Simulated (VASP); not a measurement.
## LuScAsN: energy above the fitted minimum against volume, fitted and tested on a withheld row

System: LuScAsN, 1 Lu, 1 As, 1 Sc and 1 N in the cell, space group R3m. It takes the structure of COD entry 9008670, LuN (space group 225 there), with some of its atoms replaced by other elements, volume scaled by an estimate. From the study “LuScAsN with TPSS + D3: from relaxation to properties”.

Method: TPSS with D3, 4f electrons in the core; plane waves and PAW (Lu_3, As, Sc_sv, N); invented cell; Birch-Murnaghan fit, TPSS with D3; plane waves and PAW; invented cell (VASP 6.6.1). Spin-orbit coupling is left out, and with elements this heavy it would split and shift bands near the Fermi level. All values are for a static lattice at zero temperature.

Computed values, one withheld:

| volume (Å³/atom) | energy above the fitted minimum (eV/atom) |
| --- | --- |
| 14.911 | 0.02838 |
| 15.229 | ? |
| 15.546 | 0.00331 |
| 15.863 | 0.00002 |
| 16.18 | 0.00209 |
| 16.498 | 0.00901 |
| 16.815 | 0.02025 |

What energy above the fitted minimum should the row at volume = 15.229 Å³/atom hold? Fit a suitable law to the other rows.

**Law.** Energy against volume follows the Birch–Murnaghan form, which is a polynomial in the Eulerian strain: third order, a cubic in t = (V/15.863)^(−2/3) − 1. In symbols, E = c0 + c1 t + c2 t² + c3 t³, with energy above the fitted minimum in eV/atom.

**Fit.** Least squares on 6 rows gives c0 = 2.5224e-5, c1 = 0.0386672, c2 = 14.9991 and c3 = 1.50845.

| volume (Å³/atom) | t | computed | fit | computed − fit |
| --- | --- | --- | --- | --- |
| 14.911 | 0.042123 | 0.02838 | 0.028381 | -0.000001 |
| 15.546 | 0.013548 | 0.00331 | 0.003306 | 0.000004 |
| 15.863 | 0 | 0.00002 | 0.000025 | -0.000005 |
| 16.18 | -0.013104 | 0.00209 | 0.002091 | -0.000001 |
| 16.498 | -0.025827 | 0.00901 | 0.009006 | 0.000004 |
| 16.815 | -0.03811 | 0.02025 | 0.020252 | -0.000002 |

The slope vanishes at t = -0.001289, so the minimum lies at V = 15.863 × (1 + t)^(−3/2) = 15.89 Å³/atom. There B = V d²E/dV² = (4/9)(1 + t)² (d²E/dt²) / V = 134 GPa.

**Prediction.** At volume = 15.229 Å³/atom, t = 0.027565, so the law predicts 0.012519 eV/atom. The computed value is 0.01255 eV/atom, 0.000031 above the prediction. The row lies between fitted rows, so this is an interpolation. The miss is 9.2 times the rms residual of the fit, 0.000003.

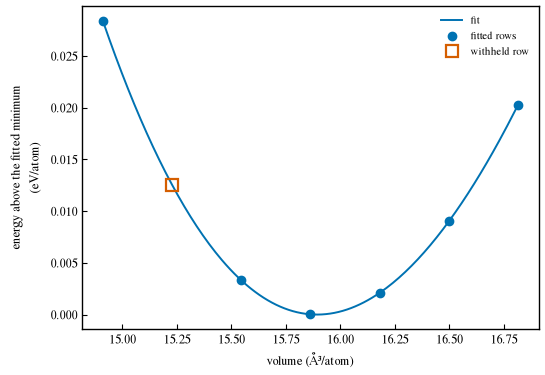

The rows, the fitted law and the withheld row.

Measured cost of this study's runs, whether or not they are used above (VASP, TPSS with dispersion, LuScAsN, 4 atoms, cutoff 520 eV), all on 2 MPI ranks of Intel Xeon 6975P-C (Granite Rapids), shared host:

| run | k-mesh | runs | wall time |
| --- | --- | --- | --- |
| cell relaxation | 5×5×5 | 1 | 4.1 min |
| cell relaxation | 8×8×8 | 1 | 9.4 min |
| SCF | 8×8×8 | 8 | 3.7 to 5.5 min each |
| SCF and bands | 8×8×8 | 1 | 11 min |
| SCF and DOS | 11×11×11 | 1 | 11 min |

[Hosts, paths, dates, database ids (printed as entryN), source tags and the programs' standing remarks are cut or masked in the printed files.]

[A measured line is paired with the nearest computed mode of its activity, which favours agreement.]

[In band tables of VASP the shares of atoms and orbitals are scaled to a sum of 1 inside the atoms' spheres.]
